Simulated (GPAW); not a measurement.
# TiAg (P4/mmm): the Ag L₃ absorption edge, part 3 of 3

Aim: the dependence of the Ag L₃ near-edge features of TiAg (P4/mmm) on volume.

GPAW 26.7.0; X-ray absorption from dipole matrix elements to empty bands, plane-wave PAW PBE.

So far. Step 4 (Spectrum with XCH, Ag atom 1): The energy difference (zero at 3398 eV) isn't read as a photon energy: for so heavy an absorber the terms left out (core spin–orbit splitting, the hole's spin, the functional's error) amount to tens of eV or more. Step 6 (Spectrum with XCH, Ag atom 1): This run also has another mesh (7×7×7 against 6×6×6), so the 8 % r.m.s. difference can't be laid on the changed setting alone.

## (8) Spectrum with XCH, Ag atom 1

Shorter bonds are expected to push antibonding states and scattering resonances up, and longer ones down; the cell is scaled to test that.

Changed against the first core-hole run: volume scale from 1 to 0.97.

Contents of xas.py:

```python
import numpy as np
from ase import Atoms
from ase.parallel import parprint, paropen
from gpaw import GPAW, PW, FermiDirac, Mixer, MixerDif, setup_paths
from gpaw.test import gen
setup_paths.insert(0, '.')
gen('Ag', name='fch2p', xcname='PBE', corehole=(2, 1, 1), write_xml=True)
from gpaw.mpi import world
world.barrier()

atoms = Atoms('Ag4Ti4',
    cell=[[2.87268486, 2.87268486, 4.03581537],
     [-2.87268486, 2.87268486, -4.03581537],
     [-2.87268486, 2.87268486, 4.03581537]],
    scaled_positions=[[0, 0, 0],
     [0.5, 0.5, 0],
     [0, 0.5, 0.5],
     [0.5, 0, 0.5],
     [0.5, 0, 0],
     [0, 0.5, 0],
     [0.5, 0.5, 0.5],
     [0, 0, 0.5]],
    pbc=True)
atoms.calc = calc = GPAW(legacy_gpaw=True, mode=PW(430), xc='PBE', setups={0: 'fch2p'},
    kpts={'size': (6, 6, 6), 'gamma': True}, occupations=FermiDirac(0.1),
    charge=-1, mixer=Mixer(0.1, 5, 50), maxiter=150,
    convergence={'density': 0.0001}, txt='scf.txt')
energy = atoms.get_potential_energy() + calc.get_reference_energy()
ef = calc.get_fermi_level()
out = dict(energy=energy, fermi=ef, forces=atoms.get_forces().tolist())
parprint(f'all-electron energy {energy:.4f} eV, Fermi level {ef:.4f} eV')
ev = np.array([[calc.get_eigenvalues(k, s) for k in range(len(calc.get_ibz_k_points()))] for s in range(calc.get_number_of_spins())])
out['homo'], out['lumo'], out['counts'] = ev[ev < ef].max(), ev[ev > ef].min(), sorted(set((ev < ef).sum((0, 2)).tolist()))
out['filled'] = (ev[:, 0] < ef).sum(1).tolist()

from ase.units import Ha
from gpaw.xas import dipole_matrix_elements
nb = int(calc.get_number_of_electrons() / 2) + 102
top, nb = nb, nb + 8 + nb // 12
nscf = calc.fixed_density(kpts={'size': (6, 6, 6), 'gamma': True}, nbands=nb,
    convergence={'bands': top, 'eigenstates': 1e-5}, maxiter=60, txt='nscf.txt')
cell = atoms.cell.array
ops = [cell.T @ U.T @ np.linalg.inv(cell.T) for U in nscf.wfs.kd.symmetry.op_scc]
E = np.arange(-6, 34, 0.1)
fwhm = np.interp(E, [4, 25], [2.4, 3.5])
Y, X, zero, highest = 0, 0, 1e9, 1e9
for spin in range(nscf.get_number_of_spins()):
    wfs = nscf.wfs
    A = dipole_matrix_elements(wfs.setups[0])
    eps = np.zeros((wfs.kd.nibzkpts, nb))
    d = np.zeros((3, A.shape[1], wfs.kd.nibzkpts, nb), complex)
    for kpt in wfs.kpt_u:
        if kpt.s == spin and 0 in kpt.P_ani:
            eps[kpt.k] = kpt.eps_n * Ha
            d[:, :, kpt.k] = (kpt.weight * wfs.nspins / 2) ** 0.5 * np.inner(A, kpt.P_ani[0])
    world.sum(eps)
    world.sum(d)
    T = np.einsum('amkn,bmkn->abkn', d, d.conj()).real
    T = sum(np.einsum('ai,ijkn,bj->abkn', R, T, R) for R in ops) / len(ops)
    empty = eps > ef
    zero, highest = min(zero, eps[empty].min()), min(highest, eps[:, top - 1].min())
    lines = [(eps, T, empty)] if spin == 0 else lines + [(eps, T, empty)]
for eps, T, empty in lines:
    f = np.einsum('aakn->akn', T).reshape(3, -1)
    x = eps.ravel() - zero
    w = np.interp(x, E, fwhm) / 2.35482
    g = np.exp(-0.5 * ((E[:, None] - x) / w) ** 2) / (w * (2 * np.pi) ** 0.5)
    Y = Y + (f * empty.ravel()) @ g.T
    X = X + (f * ~empty.ravel()) @ g.T
out.update(E=E.round(2).tolist(), xas=Y.tolist(), xes=X.tolist(), zero=zero, valid=highest - zero, nk=len(eps), nb=nb)
for i in range(0, len(E), 10):
    parprint(f'{E[i]:7.2f}', *(f'{v:10.3e}' for v in Y[:, i]))
import json
with paropen('out.json', 'w') as f:
    json.dump(out, f)
```

Started as:

```bash
$ OMP_NUM_THREADS=1 mpirun -n 2 gpaw python xas.py
```

Numbers of over 12 decimals in the logs are rounded to 6 here.

Output:

```text
Input parameters:
  charge: -1
  convergence: {density: 0.0001}
  kpts: {gamma: True,
         size: (6, 6, 6)}
  maxiter: 150
  mixer: {backend: pulay,
          beta: 0.1,
          method: separate,
          nmaxold: 5,
          weight: 50}
  mode: {ecut: 430.0,
         name: pw}
  occupations: {fixmagmom: False,
                name: fermi-dirac,
                width: 0.1}
  setups: {0: fch2p}
  xc: PBE

[...]
*d    :     0.236048
--------------------------------

Diagonalizing with gridspacing h=0.050

state   all-electron     PAW
-------------------------------
5s:      -0.469851    -0.470095
4p:      -2.739812    -2.740288
4d:      -0.763952    -0.764808
*f:                   -0.022195
-------------------------------
all-electron energy -667926.6438 eV, Fermi level 9.1514 eV
[...]
32.00  3.094e-06  3.094e-06  2.970e-06
  33.00  3.068e-06  3.068e-06  2.929e-06
[key lines of the parts left out:]
Converged after 17 iterations.
Dipole moment: (0.000000, -0.000000, 0.000000) |e|*Ang
Free energy:    -44.290136
Fermi level: 9.15135
```

Wall time 5.1 min (2 MPI ranks of Arm Neoverse V1, shared host); peak memory 0.52 GiB.

| E (eV) | first run | this run |
| --- | --- | --- |
| -2.0 | 0.03 | 0.03 |
| -1.0 | 0.18 | 0.18 |
| 0.0 | 0.55 | 0.55 |
| 1.0 | 0.93 | 0.94 |
| 2.0 | 0.97 | 1.00 |
| 3.0 | 0.69 | 0.72 |
| 4.0 | 0.52 | 0.52 |
| 5.0 | 0.56 | 0.53 |
| 6.0 | 0.73 | 0.69 |
| 7.0 | 0.93 | 0.89 |
| 8.0 | 1.13 | 1.09 |
| 9.0 | 1.28 | 1.27 |
| 10.0 | 1.33 | 1.35 |
| 11.0 | 1.29 | 1.32 |
| 12.0 | 1.21 | 1.24 |
| 13.0 | 1.12 | 1.15 |
| 14.0 | 1.05 | 1.06 |
| 15.0 | 1.02 | 1.00 |
| 16.0 | 1.09 | 1.03 |
| 17.0 | 1.18 | 1.14 |
| 18.0 | 1.15 | 1.17 |
| 19.0 | 1.00 | 1.05 |
| 20.0 | 0.94 | 0.93 |
| 21.0 | 1.08 | 0.98 |
| 22.0 | 1.30 | 1.20 |
| 23.0 | 1.43 | 1.38 |
| 24.0 | 1.42 | 1.41 |
| 25.0 | 1.33 | 1.34 |
| 26.0 | 1.20 | 1.23 |
| 27.0 | 1.07 | 1.09 |
| 28.0 | 0.99 | 0.98 |
| 29.0 | 0.98 | 0.93 |
| 30.0 | 1.01 | 0.95 |
| 31.0 | 1.05 | 1.00 |
| 32.0 | 1.06 | 1.03 |

Against the first run the r.m.s. difference is 4 %. The highest intensity below 24 eV goes from 23.4 eV (1.44) to 23.8 eV (1.42).

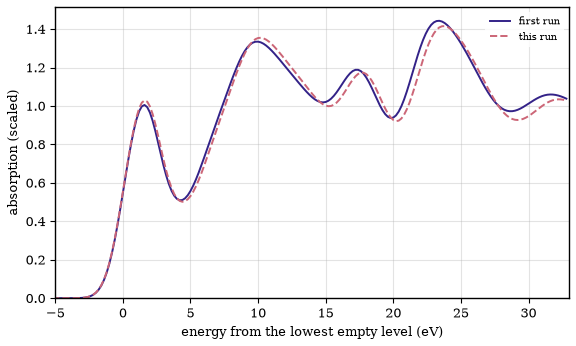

The effect of the change (volume scale from 1 to 0.97).

The photon energy of the zero moves by +0.08 eV.

## (9) Reference energy of the supercell

The cell changes for the next run, so it gets a reference energy of its own.

The cell differs from the one that the last finished run ended in (a 5.726 → 5.842 Å, b 5.726 → 5.842 Å, c 5.726 → 5.842 Å).

Contents of scf.py:

```python
import numpy as np
from ase import Atoms
from ase.parallel import parprint, paropen
from gpaw import GPAW, PW, FermiDirac, Mixer, MixerDif, setup_paths
from gpaw.test import gen
setup_paths.insert(0, '.')
gen('Ag', name='nch2p', xcname='PBE', corehole=(2, 1, 0), write_xml=True)
from gpaw.mpi import world
world.barrier()

atoms = Atoms('Ag4Ti4',
    cell=[[2.93073454, 2.93073454, 4.11736896],
     [-2.93073454, 2.93073454, -4.11736896],
     [-2.93073454, 2.93073454, 4.11736896]],
    scaled_positions=[[0, 0, 0],
     [0.5, 0.5, 0],
     [0, 0.5, 0.5],
     [0.5, 0, 0.5],
     [0.5, 0, 0],
     [0, 0.5, 0],
     [0.5, 0.5, 0.5],
     [0, 0, 0.5]],
    pbc=True)
atoms.calc = calc = GPAW(legacy_gpaw=True, mode=PW(430), xc='PBE', setups={0: 'nch2p'},
    kpts={'size': (6, 6, 6), 'gamma': True}, occupations=FermiDirac(0.1),
    charge=0, mixer=Mixer(0.1, 5, 50), maxiter=150,
    convergence={'density': 0.0001}, txt='scf.txt')
energy = atoms.get_potential_energy() + calc.get_reference_energy()
ef = calc.get_fermi_level()
out = dict(energy=energy, fermi=ef, forces=atoms.get_forces().tolist())
parprint(f'all-electron energy {energy:.4f} eV, Fermi level {ef:.4f} eV')
ev = np.array([[calc.get_eigenvalues(k, s) for k in range(len(calc.get_ibz_k_points()))] for s in range(calc.get_number_of_spins())])
out['homo'], out['lumo'], out['counts'] = ev[ev < ef].max(), ev[ev > ef].min(), sorted(set((ev < ef).sum((0, 2)).tolist()))
out['filled'] = (ev[:, 0] < ef).sum(1).tolist()
import json
with paropen('out.json', 'w') as f:
    json.dump(out, f)
```

Started as:

```bash
$ OMP_NUM_THREADS=1 mpirun -n 2 gpaw python scf.py
```

Output:

```text
Input parameters:
  convergence: {density: 0.0001}
  kpts: {gamma: True,
         size: (6, 6, 6)}
  maxiter: 150
  mixer: {backend: pulay,
          beta: 0.1,
          method: separate,
          nmaxold: 5,
          weight: 50}
  mode: {ecut: 430.0,
         name: pw}
  occupations: {fixmagmom: False,
                name: fermi-dirac,
                width: 0.1}
  setups: {0: nch2p}
  xc: PBE

Initialize ...

[...]
*s    :     0.838281
4p(6) :    -2.152673     0.097467
5p(0) :    -0.027117     1.000444
4d(10):    -0.273619     0.444645
*d    :     0.726381
--------------------------------

Diagonalizing with gridspacing h=0.050

state   all-electron     PAW
-------------------------------
5s:      -0.161719    -0.161848
4p:      -2.152673    -2.153187
4d:      -0.273619    -0.274436
*f:                    0.069174
-------------------------------
all-electron energy -671324.5283 eV, Fermi level 8.2818 eV
[key lines of the parts left out:]
Converged after 17 iterations.
Dipole moment: (-0.000000, 0.000000, -0.000000) |e|*Ang
Free energy:    -37.369459
Fermi level: 8.28184
```

Run time: 2 min. Hardware: 2 MPI ranks; peak memory 0.32 GiB; 3.9 min of CPU time.

Reference energy: -671324.528 eV with the cores included.

## (10) Spectrum with XCH, Ag atom 1

Shorter bonds are expected to push antibonding states and scattering resonances up, and longer ones down; the cell is scaled to test that.

Changed against the first core-hole run: volume scale from 1 to 1.03.

Edit xas.py of step 8 so:

```diff
@@ -11,5 +11,5 @@
 atoms = Atoms('Ag4Ti4',
-    cell=[[2.87268486, 2.87268486, 4.03581537],
-     [-2.87268486, 2.87268486, -4.03581537],
-     [-2.87268486, 2.87268486, 4.03581537]],
+    cell=[[2.93073454, 2.93073454, 4.11736896],
+     [-2.93073454, 2.93073454, -4.11736896],
+     [-2.93073454, 2.93073454, 4.11736896]],
     scaled_positions=[[0, 0, 0],
@@ -37,3 +37,3 @@
 from gpaw.xas import dipole_matrix_elements
-nb = int(calc.get_number_of_electrons() / 2) + 102
+nb = int(calc.get_number_of_electrons() / 2) + 107
 top, nb = nb, nb + 8 + nb // 12
```

Started as:

```bash
$ OMP_NUM_THREADS=1 mpirun -n 2 gpaw python xas.py
```

Output:

```text
Input parameters:
  charge: -1
  convergence: {density: 0.0001}
  kpts: {gamma: True,
         size: (6, 6, 6)}
  maxiter: 150
  mixer: {backend: pulay,
          beta: 0.1,
          method: separate,
          nmaxold: 5,
          weight: 50}
  mode: {ecut: 430.0,
         name: pw}
  occupations: {fixmagmom: False,
                name: fermi-dirac,
                width: 0.1}
  setups: {0: fch2p}
  xc: PBE

[...]
*d    :     0.236048
--------------------------------

Diagonalizing with gridspacing h=0.050

state   all-electron     PAW
-------------------------------
5s:      -0.469851    -0.470095
4p:      -2.739812    -2.740288
4d:      -0.763952    -0.764808
*f:                   -0.022195
-------------------------------
all-electron energy -667926.8254 eV, Fermi level 8.4010 eV
[...]
32.00  3.093e-06  3.093e-06  2.967e-06
  33.00  2.984e-06  2.984e-06  2.891e-06
[key lines of the parts left out:]
Converged after 17 iterations.
Dipole moment: (-0.000000, 0.000000, -0.000000) |e|*Ang
Free energy:    -44.484370
Fermi level: 8.40100
```

Run time: 5.5 min. Hardware: 2 MPI ranks; peak memory 0.54 GiB.

| E (eV) | first run | this run |
| --- | --- | --- |
| -2.0 | 0.03 | 0.03 |
| -1.0 | 0.18 | 0.18 |
| 0.0 | 0.55 | 0.55 |
| 1.0 | 0.93 | 0.92 |
| 2.0 | 0.97 | 0.93 |
| 3.0 | 0.69 | 0.66 |
| 4.0 | 0.52 | 0.52 |
| 5.0 | 0.56 | 0.59 |
| 6.0 | 0.73 | 0.77 |
| 7.0 | 0.93 | 0.97 |
| 8.0 | 1.13 | 1.15 |
| 9.0 | 1.28 | 1.29 |
| 10.0 | 1.33 | 1.31 |
| 11.0 | 1.29 | 1.25 |
| 12.0 | 1.21 | 1.17 |
| 13.0 | 1.12 | 1.09 |
| 14.0 | 1.05 | 1.04 |
| 15.0 | 1.02 | 1.06 |
| 16.0 | 1.09 | 1.15 |
| 17.0 | 1.18 | 1.20 |
| 18.0 | 1.15 | 1.11 |
| 19.0 | 1.00 | 0.97 |
| 20.0 | 0.94 | 0.99 |
| 21.0 | 1.08 | 1.18 |
| 22.0 | 1.30 | 1.40 |
| 23.0 | 1.43 | 1.47 |
| 24.0 | 1.42 | 1.42 |
| 25.0 | 1.33 | 1.31 |
| 26.0 | 1.20 | 1.17 |
| 27.0 | 1.07 | 1.07 |
| 28.0 | 0.99 | 1.02 |
| 29.0 | 0.98 | 1.03 |
| 30.0 | 1.01 | 1.07 |
| 31.0 | 1.05 | 1.08 |
| 32.0 | 1.06 | 1.07 |

The scaled spectrum changes by 4 % r.m.s. The highest intensity below 24 eV goes from 23.4 eV (1.44) to 23.0 eV (1.47).

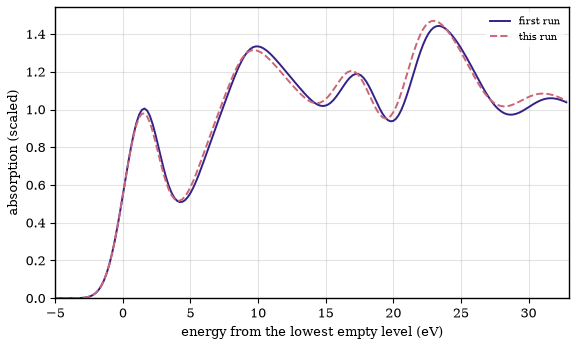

The effect of the change (volume scale from 1 to 1.03).

The photon energy of the zero moves by -0.07 eV.

## (11) The volumes side by side

| volume | nearest distance (Å) | shift of the zero (eV) | maximum 1 (eV above own zero) | maximum 2 (eV above own zero) | maximum 3 (eV above own zero) | maximum 4 (eV above own zero) |
| --- | --- | --- | --- | --- | --- | --- |
| 0.94 | 2.833 | +0.17 | 1.6 | 10.4 | 18.2 | 24.2 |
| 0.97 | 2.863 | +0.08 | 1.6 | 10.2 | 17.6 | 23.8 |
| 1 | 2.892 | +0.00 | 1.6 | 10.0 | 17.4 | 23.4 |
| 1.03 | 2.921 | -0.07 | 1.6 | 9.6 | 17.0 | 23.0 |

The curves, each shifted by its zero's change so that they share one photon-energy axis, counted from the zero at V × 1:

| E (eV) | V × 0.94 | V × 0.97 | V × 1 | V × 1.03 |
| --- | --- | --- | --- | --- |
| -2.0 | 0.02 | 0.02 | 0.03 | 0.03 |
| -1.0 | 0.16 | 0.16 | 0.18 | 0.20 |
| 0.0 | 0.50 | 0.52 | 0.55 | 0.58 |
| 1.0 | 0.91 | 0.91 | 0.93 | 0.93 |
| 2.0 | 1.05 | 1.01 | 0.97 | 0.91 |
| 3.0 | 0.82 | 0.75 | 0.69 | 0.64 |
| 4.0 | 0.55 | 0.53 | 0.52 | 0.52 |
| 5.0 | 0.50 | 0.52 | 0.56 | 0.60 |
| 6.0 | 0.61 | 0.67 | 0.73 | 0.79 |
| 7.0 | 0.80 | 0.87 | 0.93 | 0.98 |
| 8.0 | 1.01 | 1.07 | 1.13 | 1.17 |
| 9.0 | 1.21 | 1.26 | 1.28 | 1.29 |
| 10.0 | 1.35 | 1.35 | 1.33 | 1.31 |
| 11.0 | 1.37 | 1.33 | 1.29 | 1.25 |
| 12.0 | 1.30 | 1.25 | 1.21 | 1.17 |
| 13.0 | 1.20 | 1.16 | 1.12 | 1.09 |
| 14.0 | 1.11 | 1.07 | 1.05 | 1.04 |
| 15.0 | 1.01 | 1.00 | 1.02 | 1.06 |
| 16.0 | 0.97 | 1.03 | 1.09 | 1.16 |
| 17.0 | 1.05 | 1.13 | 1.18 | 1.20 |
| 18.0 | 1.15 | 1.17 | 1.15 | 1.10 |
| 19.0 | 1.12 | 1.06 | 1.00 | 0.97 |
| 20.0 | 0.97 | 0.93 | 0.94 | 1.00 |
| 21.0 | 0.91 | 0.97 | 1.08 | 1.20 |
| 22.0 | 1.03 | 1.18 | 1.30 | 1.41 |
| 23.0 | 1.25 | 1.37 | 1.43 | 1.47 |
| 24.0 | 1.38 | 1.41 | 1.42 | 1.41 |
| 25.0 | 1.36 | 1.35 | 1.33 | 1.30 |
| 26.0 | 1.27 | 1.24 | 1.20 | 1.16 |
| 27.0 | 1.15 | 1.10 | 1.07 | 1.06 |
| 28.0 | 1.02 | 0.99 | 0.99 | 1.02 |
| 29.0 | 0.91 | 0.93 | 0.98 | 1.03 |
| 30.0 | 0.88 | 0.94 | 1.01 | 1.07 |
| 31.0 | 0.92 | 1.00 | 1.05 | 1.08 |
| 32.0 | 0.98 | 1.03 | 1.06 | 1.07 |

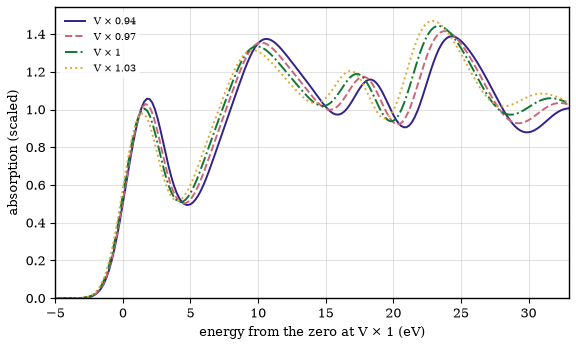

The edge at each volume, on one photon-energy scale.

## (12) Summary of results

| Quantity | Value |
| --- | --- |
| absorber and edge | Ag L₃, atom 1 of the ground-state input (counted from 1) |
| surroundings | 8 Ti at 2.89 Å and 4 Ag at 2.90 Å (cuboctahedral, site symmetry 4/mmm) |
| highest intensity below 24 eV | 23.4 eV above the zero, height 1.44 |

In words: From V × 0.94 to V × 1.03 the nearest distance grows by 0.088 Å and the zero moves by -0.25 eV. Above their own zero, the maxima move from 1.6 to 1.6 eV, from 10.4 to 9.6 eV, from 18.2 to 17.0 eV and from 24.2 to 23.0 eV. The meshes differ between volumes, which adds to the changes. The Ag L₃ edge of atom 1, with 8 Ti at 2.89 Å and 4 Ag at 2.90 Å (cuboctahedral, site symmetry 4/mmm), has its highest intensity of the first 24 eV at 23.4 eV above the zero, 1.4 times the mean level of the first 20 eV (Gaussian full width 2.4 eV up to 4 eV, rising linearly to 3.5 eV at 25 eV). Only the L₃ part is meant: spin–orbit coupling of the core level isn't computed and the L₂ copy isn't added. The script folds with a Gaussian, whereas the core hole's own line is a Lorentzian, so the onset is too steep and the first peak too high. The holes are only 5.8 Å apart, so the shape is probably not converged with cell size; no larger cell was run here. Lifetime broadening is put in by hand, and intensities beyond about 20 eV depend on it and on the partial waves. The structure is a published determination, not relaxed.

[Banner, clock and machine lines of the logs are left out without a mark of their own.]

[Logs are printed without paths, hosts, clocks, repeated set-up lines and the standing remarks that a program may print on its own settings, such as how far it seeks lower states.]

[Hosts, paths, dates, database ids (printed as entryN), source tags and the programs' standing remarks are cut or masked in the printed files.]

[Lists of maxima count a maximum above −3 eV only where it reaches 4 % of the highest in the window and stands out from its surroundings by 2 % of it (1.5 % where it reaches 55 %); shoulders and weaker maxima are passed over, and of the rest the first, up to two pre-edge ones and the few strongest are named.]
